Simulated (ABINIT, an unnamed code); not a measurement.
# Converging GW for Ga2O3 (C2/m) in ABINIT

Wanted: a converged G0W0 gap of Ga2O3 (C2/m), or an estimate of the limit.

Method: PBE and many-body steps on it, plane waves, in ABINIT 10.8.3.

**1. Set-up**

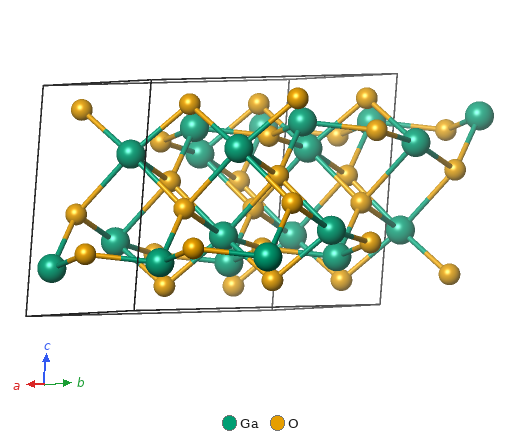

The cell as given, slightly off an axis (gallium teal, oxygen orange). 1×2×1 cells are drawn. This picture shows the conventional cell, with its axes. Some periodic images of atoms are drawn too.

The cell and positions come from the Crystallography Open Database and are kept as given unless a step says otherwise.

**2. Empty states on the mesh, 4×4×2 mesh, 216 bands**

This step: ABINIT 10.8.3; DFT, PBE, plane waves, norm-conserving pseudopotentials.

The sums over transitions need many empty states on a uniform mesh; this step solves for them.

File run.abi:

```
acell 3*1.0 Angstrom
rprim 
  6.107000000000 -1.518550000000 0.000000000000
  6.107000000000 1.518550000000 0.000000000000
  -1.385988895900 0.000000000000 5.630008738000
ntypat 2
znucl 31 8
natom 10
typat 1 1 1 1 2 2 2 2 2 2
xred 
  0.090500000000 0.090500000000 0.794600000000
  0.909500000000 0.909500000000 0.205400000000
  0.658660000000 0.658660000000 0.314020000000
  0.341340000000 0.341340000000 0.685980000000
  0.164500000000 0.164500000000 0.109800000000
  0.835500000000 0.835500000000 0.890200000000
  0.173300000000 0.173300000000 0.563200000000
  0.826700000000 0.826700000000 0.436800000000
  0.495900000000 0.495900000000 0.256600000000
  0.504100000000 0.504100000000 0.743400000000
pp_dirpath "pseudos"
pseudos "Ga.upf, O.upf"
ecut 45
ngkpt 4 4 2
nshiftk 1
shiftk 0 0 0
kptopt 1
chksymbreak 0
iscf -2
irdden 1
istwfk *1
nband 216
nbdbuf 18
tolwfr 1e-09
nstep 60
prtvol 0
indata_prefix "in"
outdata_prefix "out"
tmpdata_prefix "tmp"
```

On the command line:

```sh
$ OMP_NUM_THREADS=1 mpirun -n 4 abinit run.abi > log
```

Numbers of over 12 decimals in the logs are rounded to 6 here.

The log of the run:

```text
.Version 10.8.3 of ABINIT. v10.8.2 released Aug 2026.

 Symmetries : space group C2/m (# 12); Bravais mC (1-face-center monocl.)
[... echo of the input left out ...]
== DATASET  1 ==================================================================
-   mpi_nproc: 4, omp_nthreads: 1 (-1 if OMP is not activated)

--- !DatasetInfo
iteration_state: {dtset: 1, }
dimensions: {natom: 10, nkpt: 14, mband: 216, nsppol: 1, nspinor: 1, nspden: 1, mpw: 10196, }
cutoff_energies: {ecut:  45.0, pawecutdg:  -1.0, }
[...]
2.54907    2.55964    2.59685    2.61027    2.61248    2.61551    2.62530    2.63375
   2.63490    2.68371    2.68565    2.71272    2.72689    2.73299    2.75085    2.77869
 prteigrs : prtvol=0 or 1, do not print more k-points.

== END DATASET(S) ==============================================================
================================================================================

 -outvars: echo values of variables after computation  --------
            nband         216
             nkpt          14
          spgroup          12
 [... the other variables as echoed above ...]

 Calculation completed.
```

Elapsed: 6.6 min, on 4 MPI ranks of Arm Neoverse V2, shared host; peak memory 0.88 GiB.

This step gave:

| Item | Value |
| --- | --- |
| gap | 2.462 eV |
| k of the valence top | 0.5, 0.5, 0.5 |
| k of the conduction bottom | 0, 0, 0 |
| least direct gap | 2.480 eV |
| k points computed | 14 |
| lowest point of the top converged band, above the valence top | 63.2205 eV |

On this mesh the gap is 2.462 eV.

The density comes from a self-consistent run that is not shown.

**3. Screening, 4×4×2 mesh, 77 bands, screening to 51.7 eV**

The RPA dielectric matrix is built and inverted for each q.

This step: RPA screening on PBE, plane waves, norm-conserving pseudopotentials.

run.abi, as its differences from that of step 2:

```diff
@@ -28,10 +28,11 @@
 chksymbreak 0
-iscf -2
-irdden 1
 istwfk *1
-nband 216
-nbdbuf 18
-tolwfr 1e-09
-nstep 60
-prtvol 0
+occopt 1
+irdwfk 1
+optdriver 3
+nband 77
+ecuteps 1.9
+inclvkb 2
+awtr 1
+symchi 1
 indata_prefix "in"
```

The log of the run:

```text
.Version 10.8.3 of ABINIT. v10.8.2 released Aug 2026.

 Symmetries : space group C2/m (# 12); Bravais mC (1-face-center monocl.)
[... echo of the input left out ...]
== DATASET  1 ==================================================================
-   mpi_nproc: 4, omp_nthreads: 1 (-1 if OMP is not activated)

--- !DatasetInfo
iteration_state: {dtset: 1, }
dimensions: {natom: 10, nkpt: 14, mband: 77, nsppol: 1, nspinor: 1, nspden: 1, mpw: 10196, }
cutoff_energies: {ecut:  45.0, pawecutdg:  -1.0, }
electrons: {nelect:   1.20000000E+02, charge:   0.00000000E+00, occopt:   1.00000000E+00, tsmear:   1.00000000E-02, }

 SCREENING: Calculation of the susceptibility and dielectric matrices

 Based on a program developped by R.W. Godby, V. Olevano, G. Onida, and L. Reining.
 Incorporated in ABINIT by V. Olevano, G.-M. Rignanese, and M. Torrent.
.Using double precision arithmetic ; gwpc =  8

[... cell and pseudopotentials left out ...]
--------------------------------------------------------------------------------

 ==== K-mesh for the wavefunctions ====
 Number of points in the irreducible wedge :    14
[... list of points left out ...]
 Together with  4 symmetry operations and time-reversal symmetry
 yields    32 points in the full Brillouin Zone.

 ==== Q-mesh for the screening function ====
 Number of points in the irreducible wedge :    14
[... list of points left out ...]
 Together with  4 symmetry operations and time-reversal symmetry
 yields    32 points in the full Brillouin Zone.

 setmesh: FFT mesh size selected  =    45x   45x   40
          total number of points  =        81000

 vcoul_init : cutoff-mode = AUXILIARY_FUNCTION
 q-points for optical limit:   1
     1)      0.000010    0.000020    0.000030

- screening: taking advantage of time-reversal symmetry
- Maximum band index for partially occupied states nbvw = 60
- Remaining bands to be divided among processors   nbcw = 17
- Number of bands treated by each node ~4

 Number of electrons calculated from density =  120.0000; Expected =  120.0000
 average of density, n =  0.170290
 r_s =    1.1192
 omega_plasma =   39.8061 [eV]

 calculating chi0 at frequencies [eV] :
  1    0.000000E+00    0.000000E+00
  2    0.000000E+00    3.980612E+01

--------------------------------------------------------------------------------
  q-point number  1        q = ( 0.000000, 0.000000, 0.000000) [r.l.u.]
--------------------------------------------------------------------------------
[... chi0 elements left out ...]
 For q-point:  0.000010 0.000020 0.000030
  dielectric constant =   3.8567
  dielectric constant without local fields =   3.9149

  Average fulfillment of the sum rule on Im[epsilon] for q-point    1 :      9.39  [%]
[... wings left out ...]
  q-point number  2        q = ( 0.250000, 0.000000, 0.000000) [r.l.u.]
--------------------------------------------------------------------------------
[... chi0 elements left out ...]
  Average fulfillment of the sum rule on Im[epsilon] for q-point    2 :     12.47  [%]

 [... 12 further q-points ...]
```

The job ended after 2.4 min (4 MPI ranks; peak memory 5.9 GiB).

Numbers from this step:

* ε∞ with local fields, on this mesh, along the program's q direction: 3.857
* the same without local fields: 3.915
* plasma frequency: 39.81 eV
* plane waves in the screening matrix: 91

Local fields lower ε∞ by 1 %. On a Γ-centred mesh this coarse the value itself is usually too large, while a short band sum pulls it down.

**4. 77 bands, 51.7 eV**

The self-energy is evaluated for the states that the input lists, and the levels follow from it, in one-shot runs by the linearised quasiparticle equation.

This step: G0W0 on PBE, plane waves, norm-conserving pseudopotentials.

run.abi, as its differences from that of step 3:

```diff
@@ -31,8 +31,17 @@
 irdwfk 1
-optdriver 3
+optdriver 4
 nband 77
+gwcalctyp 0
+ecutsigx 45
+symsigma 1
+nkptgw 2
+kptgw 
+  0.5000000000 0.5000000000 0.5000000000
+  0.0000000000 0.0000000000 0.0000000000
+bdgw 
+  59 62
+  59 62
 ecuteps 1.9
-inclvkb 2
-awtr 1
-symchi 1
+irdscr 1
+ppmodel 1
 indata_prefix "in"
```

The log of the run:

```text
.Version 10.8.3 of ABINIT. v10.8.2 released Aug 2026.

 Symmetries : space group C2/m (# 12); Bravais mC (1-face-center monocl.)
[... echo of the input left out ...]
== DATASET  1 ==================================================================
-   mpi_nproc: 4, omp_nthreads: 1 (-1 if OMP is not activated)

--- !DatasetInfo
iteration_state: {dtset: 1, }
dimensions: {natom: 10, nkpt: 14, mband: 77, nsppol: 1, nspinor: 1, nspden: 1, mpw: 10196, }
cutoff_energies: {ecut:  45.0, pawecutdg:  -1.0, }
electrons: {nelect:   1.20000000E+02, charge:   0.00000000E+00, occopt:   1.00000000E+00, tsmear:   1.00000000E-02, }

 SIGMA: Calculation of the GW corrections

 Based on a program developped by R.W. Godby, V. Olevano, G. Onida, and L. Reining.
 Incorporated in ABINIT by V. Olevano, G.-M. Rignanese, and M. Torrent.
.Using double precision arithmetic ; gwpc =  8

[... cell and pseudopotentials left out ...]
--------------------------------------------------------------------------------

 ==== K-mesh for the wavefunctions ====
 Number of points in the irreducible wedge :    14
[... list of points left out ...]
 Together with  4 symmetry operations and time-reversal symmetry
 yields    32 points in the full Brillouin Zone.

 ==== Q-mesh for screening function ====
 Number of points in the irreducible wedge :    14
[... list of points left out ...]
 Together with  4 symmetry operations and time-reversal symmetry
 yields    32 points in the full Brillouin Zone.

 vcoul_init : cutoff-mode = AUXILIARY_FUNCTION
 q-points for optical limit:   1
     1)      0.000010    0.000020    0.000030
 setmesh: FFT mesh size selected  =    72x   72x   72
          total number of points  =       373248

 Number of electrons calculated from density =  120.0000; Expected =  120.0000
 average of density, n =  0.170290
 r_s =    1.1192
 omega_plasma =   39.8061 [eV]

 === KS Band Gaps ===
  >>>> For spin  1
   Minimum direct gap =   2.4800 [eV], located at k-point      :   0.0000  0.0000  0.0000
   Fundamental gap    =   2.4620 [eV], Top of valence bands at :   0.5000  0.5000  0.5000
                                       Bottom of conduction at :   0.0000  0.0000  0.0000
 SIGMA fundamental parameters:
 PLASMON POLE MODEL  1
 number of plane-waves for SigmaX                10161
 number of plane-waves for SigmaC and W             91
 number of plane-waves for wavefunctions         10161
 number of bands                                    77
 number of independent spin polarizations            1
 number of spinorial components                      1
 number of k-points in IBZ                          14
 number of q-points in IBZ                          14
 number of symmetry operations                       4
 number of k-points in BZ                           32
 number of q-points in BZ                           32
 number of frequencies for dSigma/dE                 9
 frequency step for dSigma/dE [eV]                0.25
 number of omega for Sigma on real axis              0
 max omega for Sigma on real axis  [eV]           0.00
 zcut for avoiding poles [eV]                     0.10

 EPSILON^-1 parameters (SCR file):
 dimension of the eps^-1 matrix on file             91
 dimension of the eps^-1 matrix used                91
 number of plane-waves for wavefunctions         10161
 number of bands                                    77
 number of q-points in IBZ                          14
 number of frequencies                               2
 number of real frequencies                          1
 number of imag frequencies                          1

 matrix elements of self-energy operator (all in [eV])

 Perturbative Calculation

--- !SelfEnergy_ee
iteration_state: {dtset: 1, }
kpoint     : [   0.500,    0.500,    0.500, ]
spin       : 1
KS_gap     :    5.235
QP_gap     :    8.074
Delta_QP_KS:    2.839
data: !SigmaeeData |
     Band     E0 <VxcDFT>   SigX SigC(E0)      Z dSigC/dE  Sig(E)    E-E0       E
       59   4.569 -20.571 -26.474   5.059   0.782  -0.278 -21.232  -0.660   3.908
       60   5.156 -20.427 -26.459   5.203   0.780  -0.282 -21.073  -0.646   4.509
       61  10.391 -16.867 -11.909  -2.323   0.832  -0.202 -14.675   2.192  12.583
       62  10.522 -16.255 -11.224  -2.409   0.831  -0.204 -14.077   2.178  12.700

--- !SelfEnergy_ee
iteration_state: {dtset: 1, }
kpoint     : [   0.000,    0.000,    0.000, ]
spin       : 1
KS_gap     :    2.480
QP_gap     :    4.754
Delta_QP_KS:    2.274
data: !SigmaeeData |
     Band     E0 <VxcDFT>   SigX SigC(E0)      Z dSigC/dE  Sig(E)    E-E0       E
       59   4.876 -20.620 -26.337   4.939   0.783  -0.277 -21.229  -0.609   4.267
       60   5.138 -20.974 -26.969   5.161   0.783  -0.278 -21.626  -0.652   4.485
       61   7.618 -15.106 -10.903  -2.286   0.846  -0.183 -13.485   1.622   9.239
       62  10.904 -15.896 -10.511  -2.563   0.835  -0.198 -13.540   2.356  13.260

== END DATASET(S) ==============================================================
================================================================================

 -outvars: echo values of variables after computation  --------
           etotal      0.0000000000E+00
            nband          77
             nkpt          14
          spgroup          12
 [... the other variables as echoed above ...]

 Calculation completed.
```

The job ended after 15 s (4 MPI ranks; peak memory 5.8 GiB; 59 s of CPU time).

Numbers from this step:

```yaml
g0w0_gap_on_the_points_computed: 4.73 eV
starting_gap_on_the_mesh: 2.462 eV
k_of_the_valence_top: 0.5, 0.5, 0.5
k_of_the_conduction_bottom: 0, 0, 0
z_at_the_valence_top: 0.78
z_at_the_conduction_bottom: 0.846
least_direct_g0w0_gap_on_the_computed_points: 4.754 eV
```

The gap on the mesh goes from 2.46 eV to 4.73 eV, a correction of +2.27 eV.

**5. Screening, 4×4×2 mesh, 116 bands, screening to 98 eV**

This step: RPA screening on PBE, plane waves, norm-conserving pseudopotentials.

run.abi, as its differences from that of step 4:

```diff
@@ -31,17 +31,8 @@
 irdwfk 1
-optdriver 4
-nband 77
-gwcalctyp 0
-ecutsigx 45
-symsigma 1
-nkptgw 2
-kptgw 
-  0.5000000000 0.5000000000 0.5000000000
-  0.0000000000 0.0000000000 0.0000000000
-bdgw 
-  59 62
-  59 62
-ecuteps 1.9
-irdscr 1
-ppmodel 1
+optdriver 3
+nband 116
+ecuteps 3.6
+inclvkb 2
+awtr 1
+symchi 1
 indata_prefix "in"
```

The log of the run:

```text
.Version 10.8.3 of ABINIT. v10.8.2 released Aug 2026.

 Symmetries : space group C2/m (# 12); Bravais mC (1-face-center monocl.)
[... echo of the input left out ...]
== DATASET  1 ==================================================================
-   mpi_nproc: 4, omp_nthreads: 1 (-1 if OMP is not activated)

--- !DatasetInfo
iteration_state: {dtset: 1, }
dimensions: {natom: 10, nkpt: 14, mband: 116, nsppol: 1, nspinor: 1, nspden: 1, mpw: 10196, }
cutoff_energies: {ecut:  45.0, pawecutdg:  -1.0, }
electrons: {nelect:   1.20000000E+02, charge:   0.00000000E+00, occopt:   1.00000000E+00, tsmear:   1.00000000E-02, }

 SCREENING: Calculation of the susceptibility and dielectric matrices

 Based on a program developped by R.W. Godby, V. Olevano, G. Onida, and L. Reining.
 Incorporated in ABINIT by V. Olevano, G.-M. Rignanese, and M. Torrent.
.Using double precision arithmetic ; gwpc =  8

[... cell and pseudopotentials left out ...]
--------------------------------------------------------------------------------

 ==== K-mesh for the wavefunctions ====
 Number of points in the irreducible wedge :    14
[... list of points left out ...]
 Together with  4 symmetry operations and time-reversal symmetry
 yields    32 points in the full Brillouin Zone.

 ==== Q-mesh for the screening function ====
 Number of points in the irreducible wedge :    14
[... list of points left out ...]
 Together with  4 symmetry operations and time-reversal symmetry
 yields    32 points in the full Brillouin Zone.

 setmesh: FFT mesh size selected  =    45x   45x   45
          total number of points  =        91125

 vcoul_init : cutoff-mode = AUXILIARY_FUNCTION
 q-points for optical limit:   1
     1)      0.000010    0.000020    0.000030

- screening: taking advantage of time-reversal symmetry
- Maximum band index for partially occupied states nbvw = 60
- Remaining bands to be divided among processors   nbcw = 56
- Number of bands treated by each node ~14

 Number of electrons calculated from density =  120.0000; Expected =  120.0000
 average of density, n =  0.170290
 r_s =    1.1192
 omega_plasma =   39.8061 [eV]

 calculating chi0 at frequencies [eV] :
  1    0.000000E+00    0.000000E+00
  2    0.000000E+00    3.980612E+01

--------------------------------------------------------------------------------
  q-point number  1        q = ( 0.000000, 0.000000, 0.000000) [r.l.u.]
--------------------------------------------------------------------------------
[... chi0 elements left out ...]
 For q-point:  0.000010 0.000020 0.000030
  dielectric constant =   4.1019
  dielectric constant without local fields =   4.2744

  Average fulfillment of the sum rule on Im[epsilon] for q-point    1 :     21.38  [%]
[... wings left out ...]
  q-point number  2        q = ( 0.250000, 0.000000, 0.000000) [r.l.u.]
--------------------------------------------------------------------------------
[... chi0 elements left out ...]
  Average fulfillment of the sum rule on Im[epsilon] for q-point    2 :     24.49  [%]

 [... 12 further q-points ...]
```

Wall time 8 min (4 MPI ranks); peak memory 7.1 GiB.

Numbers from this step:

- ε∞ with local fields, on this mesh, along the program's q direction: 4.102
- the same without local fields: 4.274
- plasma frequency: 39.81 eV
- plane waves in the screening matrix: 229

(Continued in part 2 of 2.)

[Paths, hosts, dates, memory and timing lines, banners, echoed tables and standing remarks are left out of the program output.]

[Logs are printed without paths, hosts, clocks, repeated set-up lines and the standing remarks that a program may print on its own settings, such as how far it seeks lower states.]

[Runs of the session that timed out or met a known fault of the program may be left out.]

[Hosts, paths, dates, database ids (printed as entryN), source tags and the programs' standing remarks are cut or masked in the printed files.]

[G0W0 gaps are taken among the corrected bands and points alone; a level outside them can change the order at an edge.]

[Where the unnamed code stands beside ABINIT at settings called matched, ABINIT's density can come from a denser mesh and the files from another edition; pairs whose starting gaps differed by over 0.03 eV were left out, so agreement reads better than it is.]
